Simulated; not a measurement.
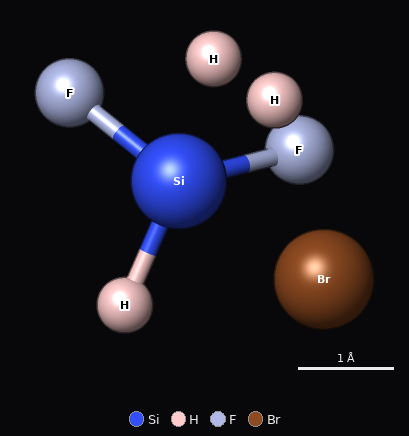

Figure 1. The starting structure (ball-and-stick view, seen at a tilt). Bond lengths as drawn: F–Si 1.58 to 1.61 Å and H–Si 1.43 Å.

Geometry relaxation of SiH3BrF2

SiH3BrF2, computed with RKS PBE0-D4/def2-SVP.

The input holds or restrains some coordinates. Forces given for the steps count only the free coordinates. Figures and captions count atoms from 1; the log counts them from 0 in places.

The input:
```yaml
crystal:
  periodic: [false, false, false]
  atoms:
    - {symbol: Si, position_ang: [-0.114800, 0.194200, 0.573400]}
    - {symbol: H, position_ang: [-0.841200, -0.538600, -0.882700]}
    - {symbol: F, position_ang: [0.526000, -1.171900, 1.050500]}
    - {symbol: F, position_ang: [-1.561200, 0.199400, 1.269800]}
    - {symbol: H, position_ang: [0.464900, 1.389500, 1.110800]}
    - {symbol: H, position_ang: [-0.104400, -0.490500, -1.611600]}
    - {symbol: Br, position_ang: [1.630700, 0.418000, -1.510300]}
basis:
  gaussian: {orbitals: def2-SVP}
hamiltonian: {xc: pbe0, dispersion: d4}
relax: {f_tol: 0.04, max_steps: 150, escape_saddle: false, constraints: [{distance: [0, 6]}, {distance: [1, 5]}, {distance: [0, 1]}, {distance: [5, 6]}]}
```

Machine: 4 threads of Arm Neoverse V1, 23 GiB of memory available, shared host.

Launch command:
```bash
dft run in.yaml --threads 4 --pin off --events-out ev --progress --plain --max-ram 9574MiB
```

Output:
```
Functional definition: PBE0
  name "PBE0"
  cite "Adamo & Barone, J. Chem. Phys. 110, 6158 (1999) doi:10.1063/1.478522"
  cite "Perdew, Burke & Ernzerhof, Phys. Rev. Lett. 77, 3865 (1996) doi:10.1103/PhysRevLett.77.3865"
  parent pbe
  parameter a = 0.25
  parameter kappa = 0.804
  parameter beta = 0.06672455060314922
  exchange = (1 - a)*pbe_x(kappa = kappa, mu = beta*pi^2/3) + a*exact_x
  correlation = pbe_c(beta = beta)
938 factors; integrals over basis functions are off by at most 3.6e-4 eV
mean field evaluation 1: about -83373.0087 eV, gradient 3.9e1 eV
mean field evaluation 2: about -83369.5268 eV, gradient 6.1e1 eV
mean field evaluation 4: about -83375.4977 eV, gradient 1.2e0 eV
mean field evaluation 8: about -83375.5034 eV, gradient 6.2e-3 eV
mean field -83375.50341368 eV, -3063.9932365069 hartree, gradient 5.9e-5 eV, S^2 0.000000; 0 other end points of the search recorded, 0 dependent functions left out
the calculation of the forces begins
reference -83375.50343541 eV, -3063.9932373053 hartree; 35, 35 occupied and 58, 58 virtual orbitals, 938 factors
relax step   1: F+E_penalty+E_count = -83375.62711224 eV  Δ(F+E_penalty+E_count) = +0.000e0 eV  max|allowed force component| = 8.310e-1 eV/Å  Δτ_max = 0.0000 Å  (25 SCF iters, accepted)
  distance Si 0 - Br 6 held at 2.727391 Å   reaction = +5.2465e-1 eV/Å
  distance H 1 - H 5 held at 1.037537 Å   reaction = +1.3467e0 eV/Å
  distance Si 0 - H 1 held at 1.784623 Å   reaction = +7.4985e-1 eV/Å
  distance H 5 - Br 6 held at 1.961175 Å   reaction = +1.0061e0 eV/Å
these checks for a lower state are left out or cut short: starts, cluster_reference, orbital_swaps, neighbouring_geometries, increment
938 factors; integrals over basis functions are off by at most 7.8e-4 eV
mean field evaluation 16: about -83375.8263 eV, gradient 2.4e-1 eV
mean field -83375.83389607 eV, -3064.0053815104 hartree, gradient 6.9e-6 eV, S^2 0.000000; 0 other end points of the search recorded, 0 dependent functions left out
[... from here on the field's lines of each further geometry are left out, up to the last ...]
relax step   2: F+E_penalty+E_count = -83375.95406290 eV  Δ(F+E_penalty+E_count) = -3.270e-1 eV  max|allowed force component| = 4.834e-1 eV/Å  Δτ_max = 0.2115 Å  (30 SCF iters, accepted)
relax step   3: F+E_penalty+E_count = -83376.03795428 eV  Δ(F+E_penalty+E_count) = -8.389e-2 eV  max|allowed force component| = 2.741e-1 eV/Å  Δτ_max = 0.2056 Å  (28 SCF iters, accepted)
relax step   4: F+E_penalty+E_count = -83376.04699042 eV  Δ(F+E_penalty+E_count) = -9.036e-3 eV  max|allowed force component| = 1.239e-1 eV/Å  Δτ_max = 0.0415 Å  (25 SCF iters, accepted)
relax step   5: F+E_penalty+E_count = -83376.05336793 eV  Δ(F+E_penalty+E_count) = -6.378e-3 eV  max|allowed force component| = 1.405e-1 eV/Å  Δτ_max = 0.0633 Å  (24 SCF iters, accepted)
relax step   6: F+E_penalty+E_count = -83376.05867069 eV  Δ(F+E_penalty+E_count) = -5.303e-3 eV  max|allowed force component| = 6.108e-1 eV/Å  Δτ_max = 0.1457 Å  (29 SCF iters, accepted)
relax step   7: F+E_penalty+E_count = -83376.07092028 eV  Δ(F+E_penalty+E_count) = -1.225e-2 eV  max|allowed force component| = 6.916e-2 eV/Å  Δτ_max = 0.0703 Å  (25 SCF iters, accepted)
relax step   8: F+E_penalty+E_count = -83376.07036248 eV  Δ(F+E_penalty+E_count) = +5.578e-4 eV  max|allowed force component| = 7.906e-2 eV/Å  Δτ_max = 0.0222 Å  (25 SCF iters, rejected (line search))
the calculation of the forces begins
reference -83375.95389695 eV, -3064.0097914616 hartree; 35, 35 occupied and 58, 58 virtual orbitals, 938 factors
relax step   9: F+E_penalty+E_count = -83376.07149827 eV  Δ(F+E_penalty+E_count) = -5.780e-4 eV  max|allowed force component| = 1.866e-2 eV/Å  Δτ_max = 0.0086 Å  (26 SCF iters, accepted)
  distance Si 0 - Br 6 held at 2.727391 Å   reaction = +4.6600e-1 eV/Å
  distance H 1 - H 5 held at 1.037537 Å   reaction = +1.3083e0 eV/Å
  distance Si 0 - H 1 held at 1.784623 Å   reaction = +5.2160e-1 eV/Å
  distance H 5 - Br 6 held at 1.961175 Å   reaction = +9.0222e-1 eV/Å
938 factors; integrals over basis functions are off by at most 9.9e-4 eV
mean field evaluation 64: about -83369.8902 eV, gradient 6.1e1 eV
```

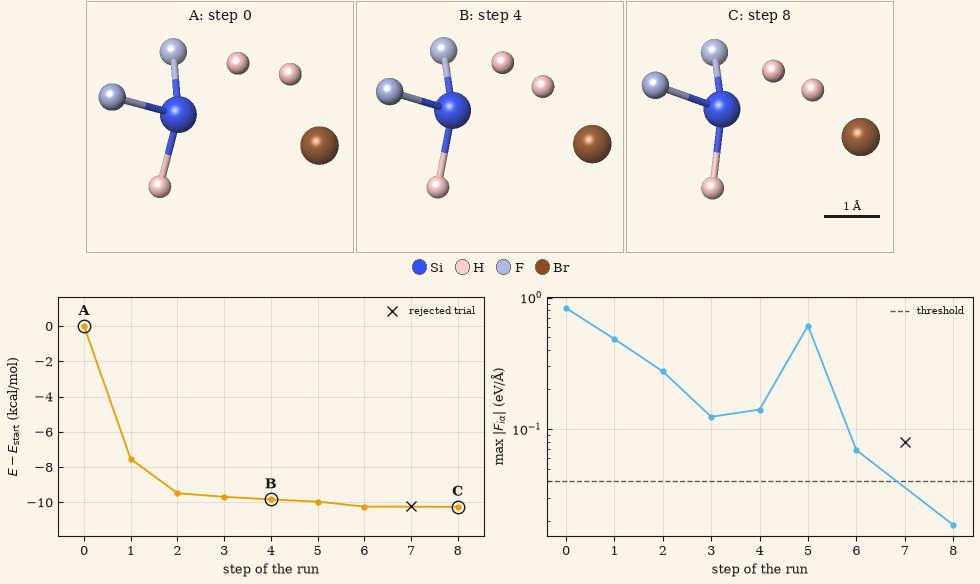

Figure 2. Frames of the restrained relaxation (ball-and-stick view, seen at a tilt) above the curves, on which the letters mark them (the first geometry is step 0 here and step 1 in the log).

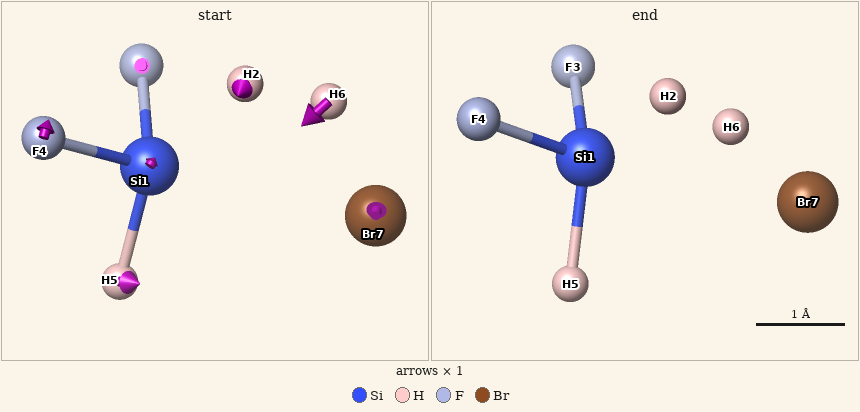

Figure 3. Before (left) and after (right) the restrained relaxation, at one scale (ball-and-stick view, seen at a tilt). The pink arrows give the displacements, at true length. H6 moves most after the best rigid fit: 0.43 Å. By element the largest moves are H 0.43 Å, Br 0.27 Å, F 0.23 Å, Si 0.12 Å. Among the contacts that change: Si1–H5 1.433 → 1.463 Å, Si1–F3 1.583 → 1.597 Å, Si1–F4 1.605 → 1.620 Å. Among the angles that change: F3–Si1–H5 116.3° → 123.7°, F4–Si1–H5 101.5° → 103.9°. Over 8 geometry steps the energy falls by 10.2 kcal/mol. Largest force component: 0.83 eV/Å at the start, 0.019 eV/Å at the end. The line search rejected the trial step at point 7 (counted from 0) and went back. (Atoms are counted from 1 in the order of the input.)

```
mean field -83375.95387566 eV, -3064.0097906791 hartree, gradient 8.2e-5 eV, S^2 0.000000; 1 other end points of the search recorded, 0 dependent functions left out
the calculation of the forces begins
reference -83375.95389695 eV, -3064.0097914615 hartree; 35, 35 occupied and 58, 58 virtual orbitals, 938 factors
Total energy: -83376.07151956 eV, -3064.0141140129 hartree
Atom 0 at    -0.083963     0.080969     0.523327 Å, force     0.047167    -0.102241    -0.752143 eV/Å
Atom 1 at    -1.069590    -0.328290    -0.907032 Å, force     1.498321     0.291845    -0.056739 eV/Å
Atom 2 at     0.678466    -1.205629     1.084629 Å, force    -0.018663     0.015262    -0.009970 eV/Å
Atom 3 at    -1.534978    -0.039564     1.233172 Å, force    -0.005150    -0.004588     0.007368 eV/Å
Atom 4 at     0.329933     1.456423     0.802920 Å, force    -0.004049    -0.002596    -0.001823 eV/Å
Atom 5 at    -0.114617    -0.191085    -1.288719 Å, force    -0.321924     0.020780     0.409723 eV/Å
Atom 6 at     1.794750     0.227276    -1.448397 Å, force    -1.195703    -0.218462     0.403584 eV/Å
Dipole moment:    -0.427970     0.177666     0.067782 e Å
```

Trajectory as extended XYZ (Å, eV, eV/Å), 9 frames, from step=1 to step=9:
```
7
Properties=species:S:1:pos:R:3:forces:R:3 step=1 energy=-83375.62711
Si   -0.1148    0.1942    0.5734    0.1439  -0.9816  -1.4335
H    -0.8412   -0.5386   -0.8827    0.4306   0.2513  -0.5848
F     0.5260   -1.1719    1.0505    0.5285  -0.5844   0.3014
F    -1.5612    0.1994    1.2698   -0.5056   0.1431  -0.2474
H     0.4649    1.3895    1.1108    0.3034   0.7663   0.0707
H    -0.1044   -0.4905   -1.6116    0.0510   0.7568   1.7371
Br    1.6307    0.4180   -1.5103   -0.9518  -0.3515   0.1565
7
Properties=species:S:1:pos:R:3:forces:R:3 step=2 energy=-83375.95406
Si   -0.0886    0.1286    0.5266    0.5221  -0.0171  -0.8550
H    -0.9622   -0.5456   -0.8760    1.1894   0.2919  -0.4389
F     0.5571   -1.2105    1.0970    0.2105  -0.2197  -0.0424
F    -1.5617    0.1863    1.1714   -0.3996  -0.0188  -0.1582
H     0.4765    1.3858    1.0345    0.0069   0.0313  -0.1628
H    -0.0921   -0.3983   -1.4217   -0.4201   0.4350   1.1988
Br    1.6709    0.4538   -1.5318   -1.1092  -0.5027   0.4584
7
Properties=species:S:1:pos:R:3:forces:R:3 step=3 energy=-83376.03795
Si   -0.0768    0.1207    0.5023    0.7259  -0.0231  -0.5513
H    -1.0248   -0.5533   -0.8512    1.5993   0.5630  -0.3999
F     0.6058   -1.2170    1.0513   -0.0410   0.0433   0.0244
F    -1.5780    0.1401    1.0880   -0.2741   0.0231   0.1206
H     0.4647    1.4037    0.9949   -0.0934  -0.1601  -0.1767
H    -0.1022   -0.2908   -1.2467   -0.8024  -0.1643   0.3267
Br    1.7112    0.3966   -1.5386   -1.1143  -0.2819   0.6562
7
Properties=species:S:1:pos:R:3:forces:R:3 step=4 energy=-83376.04699
Si   -0.0722    0.1030    0.5126    0.4087  -0.0205  -0.6865
H    -1.0175   -0.5487   -0.8537    1.5553   0.5102  -0.3856
F     0.5953   -1.2298    1.0894   -0.0201   0.0456  -0.0638
F    -1.5783    0.1483    1.0963   -0.1239  -0.0249   0.0632
H     0.4737    1.3882    0.9590   -0.0347  -0.0133  -0.0261
H    -0.1046   -0.2872   -1.2716   -0.7011  -0.1051   0.5091
Br    1.7036    0.4263   -1.5321   -1.0841  -0.3919   0.5897
7
Properties=species:S:1:pos:R:3:forces:R:3 step=5 energy=-83376.05337
Si   -0.0702    0.1048    0.5153    0.1556  -0.2133  -0.6796
H    -1.0298   -0.5020   -0.8615    1.5464   0.4888  -0.3694
F     0.6213   -1.2202    1.0860   -0.0579   0.1015  -0.0663
F    -1.5759    0.1024    1.1222    0.1011  -0.0112   0.0078
H     0.4394    1.4086    0.9406   -0.0024   0.0442  -0.0368
H    -0.1131   -0.2633   -1.2849   -0.6262  -0.0904   0.5651
Br    1.7284    0.3698   -1.5178   -1.1165  -0.3196   0.5792
7
Properties=species:S:1:pos:R:3:forces:R:3 step=6 energy=-83376.05867
Si   -0.0790    0.0972    0.5181   -0.2865  -0.3696  -0.4468
H    -1.0585   -0.3843   -0.8938    1.4872   0.4193  -0.1397
F     0.6799   -1.2019    1.0727   -0.1949   0.1971  -0.0395
F    -1.5653   -0.0050    1.2049    0.6108   0.0275  -0.2427
H     0.3598    1.4540    0.8636   -0.0408  -0.0472  -0.0749
H    -0.1193   -0.2031   -1.2956   -0.3685  -0.0522   0.4865
Br    1.7824    0.2433   -1.4699   -1.2073  -0.1750   0.4570
7
Properties=species:S:1:pos:R:3:forces:R:3 step=7 energy=-83376.07092
Si   -0.0859    0.0799    0.5262    0.0752  -0.0715  -0.7966
H    -1.0681   -0.3341   -0.9051    1.4882   0.3062  -0.0537
F     0.6810   -1.2092    1.0772   -0.0692   0.0386   0.0167
F    -1.5379   -0.0333    1.2344    0.0155  -0.0303   0.0249
H     0.3312    1.4573    0.7995   -0.0173  -0.0388   0.0103
H    -0.1149   -0.1899   -1.2887   -0.3013   0.0115   0.4210
Br    1.7946    0.2294   -1.4436   -1.1912  -0.2157   0.3774
7
Properties=species:S:1:pos:R:3:forces:R:3 step=8 energy=-83376.07036 accepted=F
Si   -0.0843    0.0787    0.5176    0.0456  -0.1105  -0.6065
H    -1.0723   -0.3254   -0.9126    1.4998   0.2832  -0.0307
F     0.6781   -1.2011    1.0976   -0.0136   0.0245  -0.0791
F    -1.5338   -0.0426    1.2334    0.0073   0.0028  -0.0472
H     0.3326    1.4509    0.8057   -0.0083   0.0184  -0.0263
H    -0.1147   -0.1889   -1.2879   -0.3217   0.0149   0.3647
Br    1.7944    0.2285   -1.4539   -1.2092  -0.2332   0.4249
7
Properties=species:S:1:pos:R:3:forces:R:3 step=9 energy=-83376.07150
Si   -0.0840    0.0810    0.5233    0.0472  -0.1022  -0.7521
H    -1.0696   -0.3283   -0.9070    1.4983   0.2918  -0.0567
F     0.6785   -1.2056    1.0846   -0.0187   0.0153  -0.0100
F    -1.5350   -0.0396    1.2332   -0.0052  -0.0046   0.0074
H     0.3299    1.4564    0.8029   -0.0040  -0.0026  -0.0018
H    -0.1146   -0.1911   -1.2887   -0.3219   0.0208   0.4097
Br    1.7948    0.2273   -1.4484   -1.1957  -0.2185   0.4036
```

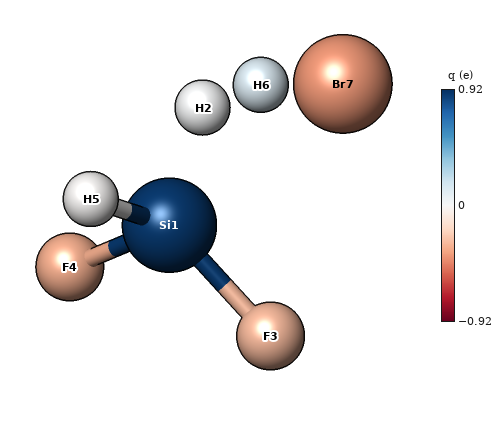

Figure 4. Mulliken charges, as the colour of each atom (ball-and-stick view, seen at a tilt; atoms are numbered from 1 in the order of the input). By element: Si +0.88, H −0.01 to +0.13, F −0.33 to −0.29 and Br −0.40 e.

Results in brief:

| quantity | value |
| --- | --- |
| outcome | converged under the restraints of the input |
| total energy | −83376.0715 eV |
| mean-field energy | −83375.9539 eV |
| dispersion energy | −0.1176 eV |
| SCF solution under orbital rotations | stable |
| largest force (length of the vector) at the end, held atoms and coordinates included | 1.528 eV/Å |
| dipole moment | 2.25 D |
| wall time | 12 s (CPU time 41 s) |
| peak memory | 0.2 GiB |
